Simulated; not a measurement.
# The (111) face of fcc Rh (6-atom slab): surface electronic structure, part 3 of 3

Wanted: the bands by layer, the work function or ionisation potential, and valence spectra of the (111) face of fcc Rh (6-atom slab).

DFT, PBEsol, plane-wave PAW, default files, scalar-relativistic.

So far, work function, upper face (eV): step 2 (relaxing the atoms) 5.26; step 3 (layer-resolved bands, DOS and potential) 5.27.

**4. Core holes**

System of this step: Rh. The cell holds 24 atoms: 24 Rh. Cell: a = 5.368 Å, b = 5.368 Å, c = 23.957 Å, α = 90.0°, β = 90.0°, γ = 60.0°. It derives from Rh. How the cell was made: stoichiometric; both faces alike. Regions: L1, 4 atoms (4 Rh); L2, 4 atoms (4 Rh); L3, 4 atoms (4 Rh); mid, 4 atoms (4 Rh); rest, 8 atoms (8 Rh). Vacuum lies along c.

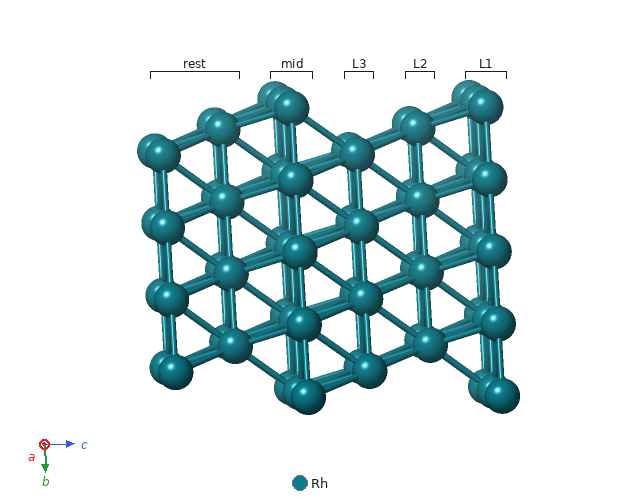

The cell of this step (rhodium blue). 1×2×1 cells are drawn. Some periodic images of atoms are drawn too.

Core levels are what XPS measures. Each chosen atom gets a core hole in a self-consistent pass of its own, in a cell repeated 2×2×1 to part the hole from its images.

The input, input.yaml:

```yaml
crystal:
  lattice:
    - [5.3679304187, -1.0e-10, 0.0]
    - [2.6839652094, 4.6487641083, 0.0]
    - [0.0, 0.0, 23.9572420838]
  atoms:
    - { symbol: Rh_h, position: [0.0, 0.0, 0.7249701203] }
    - { symbol: Rh, position: [0.0, 0.5, 0.7249701203] }
    - { symbol: Rh, position: [0.5, 0.0, 0.7249701203] }
    - { symbol: Rh, position: [0.5, 0.5, 0.7249701203] }
    - { symbol: Rh_h, position: [0.1666666667, 0.1666666667, 0.6360366002] }
    - { symbol: Rh, position: [0.1666666667, 0.6666666667, 0.6360366002] }
    - { symbol: Rh, position: [0.6666666667, 0.1666666667, 0.6360366002] }
    - { symbol: Rh, position: [0.6666666667, 0.6666666667, 0.6360366002] }
    - { symbol: Rh_h, position: [0.3333333333, 0.3333333333, 0.545736659] }
    - { symbol: Rh, position: [0.3333333333, 0.8333333333, 0.545736659] }
    - { symbol: Rh, position: [0.8333333333, 0.3333333333, 0.545736659] }
    - { symbol: Rh, position: [0.8333333333, 0.8333333333, 0.545736659] }
    - { symbol: Rh_h, position: [0.0, 0.0, 0.454263341] }
    - { symbol: Rh, position: [0.0, 0.5, 0.454263341] }
    - { symbol: Rh, position: [0.5, 0.0, 0.454263341] }
    - { symbol: Rh, position: [0.5, 0.5, 0.454263341] }
    - { symbol: Rh, position: [0.1666666667, 0.1666666667, 0.3639633998] }
    - { symbol: Rh, position: [0.1666666667, 0.6666666667, 0.3639633998] }
    - { symbol: Rh, position: [0.6666666667, 0.1666666667, 0.3639633998] }
    - { symbol: Rh, position: [0.6666666667, 0.6666666667, 0.3639633998] }
    - { symbol: Rh, position: [0.3333333333, 0.3333333333, 0.2750298797] }
    - { symbol: Rh, position: [0.3333333333, 0.8333333333, 0.2750298797] }
    - { symbol: Rh, position: [0.8333333333, 0.3333333333, 0.2750298797] }
    - { symbol: Rh, position: [0.8333333333, 0.8333333333, 0.2750298797] }
kpoints:
  mp_grid: { grid: [12, 12, 1] }
scf:
  occupations: { method: fermi_dirac, width: 0.05 }
  n_extra_bands: 8
hamiltonian:
  xc: pbesol
  pseudopotentials: { kind: paw }
output:
  forces: true
  write_potential: true
  volumetric_format: []
  core_levels:
    shells: { Rh_h: "3d" }
    counted_from: fermi_level
    add_spin: false
```

Command:

```console
> dft run input.yaml --threads 4 --pin off --max-ram 8192MiB --backend cpu --events-out ev --progress --plain --runs-dir out
```

Numbers of over 12 decimals in the logs are rounded to 6 here.

The program printed:

```text
scf.n_extra_bands = 8 over 204 filled bands (N_el = 408.0): the run solves 212 bands
Engine: dft, x86_64-unknown-linux-gnu
Pseudopotentials: kind: paw
Pseudopotential: Rh, paw, valence charge 17, recommended cutoff 420 eV (normal), Rh.paw
Functional definition: PBEsol
  exchange = pbesol_x
  correlation = pbesol_c
Crystal: 24 atoms, lattice volume = 597.835 Å³
Basis set: ecut = 420 eV, 11595 PW (Γ), exchange–correlation on 72×72×324 points (8 copies of the dense FFT grid, shifted against one another)
Bands: 212, of which v1, the nominal top of the filled ones, is band 204 counted from 1 (203 counted from 0)
Symmetry: 2 space group operations
Space group: Cm (ITA 8), of the structure as read, at distance tolerance 8.4e-5 Å
k-points: 43 of 144 (time reversal used)
Non-local potential: Rh, projectors of the file, l = 0: 3, l = 1: 2, l = 2: 2, l = 3: 1
PAW form: soft (Blöchl's): semilocal exchange-correlation on the pseudo side does not see the compensation charge
PAW frozen core: Rh, regenerated for the run's functional, and the local potential with it (the file was generated under x = pbe(κ = 0.804, μ = 0.219515), c = pbe(β = 0.066725))
PAW one-centre angular grid: Rh, 590 points (default); XC on 64 Gauss nodes
Initial density: superposition of atomic densities (neutral atoms: chi_scale 0, normalization atom), corrected by the library's trained network
Initial wavefunctions: pseudopotential atomic-orbital guess
Functional: x = pbesol(κ = 0.804, μ = 0.123457), c = pbesol(β = 0.046)
SCF iter   1: F=—  HF=-152122.512439 eV  |F-HF|=—  |Δ(HF+E_count)|=         —  Δρ=9.97e-3  dr2=1.75e0  ethr=1.77e-3  ⟨swp⟩=7.7  Hψ=41789  notcnv=0
preconditioner: auto → LDOS  [metal: Δε(μ)=0.010 eV  Ē_g=3.353 eV  σ=0.050 eV  W_gap=0.05  n_scr=162 (ndim 8)  ℏωp=22.3 eV  f_vac=0.415  D(μ)=33.95/eV (n_scr^D=342)  β→1.0]
SCF iter   2: F=—  HF=-152122.530614 eV  |F-HF|=—  |Δ(HF+E_count)|=   1.82e-2  Δρ=9.38e-3  dr2=6.50e-1  ethr=4.28e-4  ⟨swp⟩=2.2  Hψ=16599  notcnv=0
SCF iter   3: F=—  HF=-152122.406412 eV  |F-HF|=—  |Δ(HF+E_count)|=   1.24e-1  Δρ=1.38e-3  dr2=2.05e-2  ethr=1.59e-4  ⟨swp⟩=2.1  Hψ=14062  notcnv=0
SCF iter   4: F=—  HF=-152122.403210 eV  |F-HF|=—  |Δ(HF+E_count)|=   3.20e-3  Δρ=5.97e-4  dr2=9.61e-3  ethr=5.03e-6  ⟨swp⟩=3.5  Hψ=22052  notcnv=0
SCF iter   5: F=—  HF=-152122.402633 eV  |F-HF|=—  |Δ(HF+E_count)|=   5.76e-4  Δρ=2.96e-4  dr2=2.05e-3  ethr=2.35e-6  ⟨swp⟩=2.0  Hψ=13226  notcnv=0
SCF iter   6: F=—  HF=-152122.402697 eV  |F-HF|=—  |Δ(HF+E_count)|=   6.33e-5  Δρ=1.33e-4  dr2=2.22e-4  ethr=5.03e-7  ⟨swp⟩=2.2  Hψ=13807  notcnv=0
SCF iter   7: F=—  HF=-152122.402526 eV  |F-HF|=—  |Δ(HF+E_count)|=   1.71e-4  Δρ=4.16e-5  dr2=8.26e-6  ethr=5.45e-8  ⟨swp⟩=2.6  Hψ=14216  notcnv=0
[...]
E_paw        = -84575.839468  (= ΣΔE_a)
  E_vpaw       = -6525.619537  (= ΣTr[D̂ρ^β])
  E_aug_tail   = 0.019345  (compensation charges beyond the density's cutoff)
  E_ewald      = 201327.529113
  E_core_change = 6.628793  (= ΣΔE_core)
  E_smearing   = -0.286085  (= −TS)
  E_closure    = -0.000000  (closes the sum)
  Σ components = -152122.404706   (vs F -152122.404706, Δ=0.00e0)
--- Forces (eV/Å), atoms counted from 1 ---
  atom   1  Rh_h    -0.00001181    -0.00000682     0.03542821
  atom   2  Rh      -0.00001915     0.00000320     0.03540619
  atom   3  Rh      -0.00000681    -0.00001818     0.03540619
  atom   4  Rh       0.00000053     0.00000031     0.03540492
  atom   5  Rh_h     0.00000436     0.00000251    -0.03682552
  atom   6  Rh       0.00000303     0.00002166    -0.03683958
  atom   7  Rh       0.00002027    -0.00000820    -0.03683958
  atom   8  Rh       0.00002159     0.00001246    -0.03683280
  atom   9  Rh_h    -0.00001200    -0.00000693     0.02554580
  atom  10  Rh       0.00000324     0.00000127     0.02551031
  atom  11  Rh       0.00000272     0.00000218     0.02551031
[...]
atom  13  Rh_h     0.00001176     0.00000679    -0.02553883
[...]
atom  21  Rh      -0.00000622    -0.00000359    -0.03541539
  atom  22  Rh       0.00000753     0.00002430    -0.03539759
  atom  23  Rh       0.00002481    -0.00000563    -0.03539759
  atom  24  Rh       0.00001107     0.00000639    -0.03543757
  max |Σ_I F_I| component: 2.02e-6 eV/Å
--- Band table (eV; the first three rows and the last of 43) ---
  k-point 0: bands = [... 200 lower, 10.4933, 10.4943, 10.4943, 10.4943, 10.5055, 10.5055, 10.5055, 10.5386, ... 4 higher]
  k-point 1: bands = [... 200 lower, 10.3681, 10.4256, 10.4361, 10.4662, 10.4662, 10.4770, 10.4883, 10.4883, ... 4 higher]
  k-point 2: bands = [... 200 lower, 10.2517, 10.2546, 10.2631, 10.2631, 10.2997, 10.2997, 10.3446, 10.4413, ... 4 higher]
  k-point 42: bands = [... 200 lower, 9.2784, 9.2784, 9.4623, 9.4623, 9.6332, 9.6332, 9.6986, 9.6986, ... 4 higher]
--- Core levels from the Fermi level (as output.core_levels.counted_from types it; a hole's nearest image at 5.4 Å) ---
  the holes have no spin, as output.core_levels.add_spin types it
  atom         alike  shell      binding/eV   shift/eV difference/eV images/eV   SCF
  Rh_h 0           1     3d         306.383     +0.000       306.383         –    11
  Rh_h 4           1     3d         306.933     +0.551       306.933         –    12
  Rh_h 8           1     3d               –          –             –         –     –
  Rh_h 12          1     3d               –          –             –         –     –
  the dataset of Rh_h with a 3d hole: scattering error 0.003 eV; free atom: scalar-relativistic, large and small components
  the two lines of Rh_h's 3d: 3d3/2 +2.836 eV and 3d5/2 -1.890 eV off its levels, 2 : 3 in strength
  Rh_h 0 3d: insufficient_empty_bands
  Rh_h 4 3d: insufficient_empty_bands
Error: core levels: 2 of 4 not solved. The first is Rh_h 8 3d: refused after 12 iterations: bands_taken_in = 6.09e-4 (threshold 1.00e-4); the SCF had accepted its state, but the search at its end or the final solves found, or may have found, levels that it had missed, not shown to hold fewer electrons than the threshold (a count of NaN: a value, a residual norm or an occupation was not finite; else judged on the leve [...]
[key lines of the parts left out:]
SCF converged after 10 iterations
Free energy (F): -152122.404706 eV
Fermi energy:    9.939340 eV
```

It took 15 min on 4 threads of Intel Xeon at 2.80GHz (Skylake/Cascade Lake), shared host; peak memory 5.5 GiB.

The run ended with an error after its SCF loop had closed; no result of it is taken.

The program's message: “Error: core levels: 2 of 4 not solved. The first is Rh_h 8 3d: refused after 12 iterations: bands_taken_in = 6.09e-4 (threshold 1.00e-4); the SCF had accepted its state, but the search at its end or t …”

**5. Summary of results**

```
work function                                                                 : 5.27 eV
states held at the top                                                        : -2.46 eV at K (49 % on each face); -2.46 eV at K (50 % on each face); -2.46 eV at K (50 % on each face)
Rh 4d centre of the filled part above −10 eV, from the plotted curve, layer 1 : -2.53 eV
Rh 4d centre of the filled part above −10 eV, from the plotted curve, layer 3 : -3.11 eV
Rh 4d centre of the filled part above −10 eV, from the plotted curve, middle  : -3.11 eV
```

In words: The Fermi level of the (111) face of fcc Rh (6-atom slab) lies 5.27 eV below the vacuum. 3 levels of weight over 0.3 between −3.0 and 0.5 eV at the labelled points keep to the outer layers (over 36 % in the top region, under 6 % in the middle), as surface states do (in so thin a slab a quantum-well level with a node in the middle can look the same); of these the nearest to the zero is at -2.46 eV (K). At 21.2 eV the valence spectrum has its highest listed peaks within 9.35 eV at 0.8 eV (Rh 4d), 1.6 eV (Rh 4d), 2.8 eV (Rh 4d) and 5.2 eV (Rh 4d). At 1486.7 eV the valence spectrum has its highest listed peaks within 9.35 eV at 0.8 eV (Rh 4d), 1.6 eV (Rh 4d), 2.8 eV (Rh 4d) and 5.2 eV (Rh 4d). The shell named is the one with most of the intensity, cross sections included, not always the one with most states there. In the main run, from 1486.7 eV towards hard X-rays the Rh 5s share grows by 10 points, as its cross section falls more slowly with photon energy than those of the shells it gains on. Small or evenly spaced maxima in the DOS and spectra can be ripples of the k-mesh or the slab's few quantum-well levels. The slab's own atoms span 10.8 Å, so bulk bands appear as a few quantum-well levels, and states of the two faces can mix.

[Logs are printed without paths, hosts, clocks, repeated set-up lines and the standing remarks that a program may print on its own settings, such as how far it seeks lower states.]

[Hosts, paths, dates, database ids (printed as entryN), source tags and the programs' standing remarks are cut or masked in the printed files.]

[Maps of the electrostatic potential energy from the program leave out the sawtooth potential of an applied field or a dipole correction, so their vacuum need not be flat; work functions include it.]
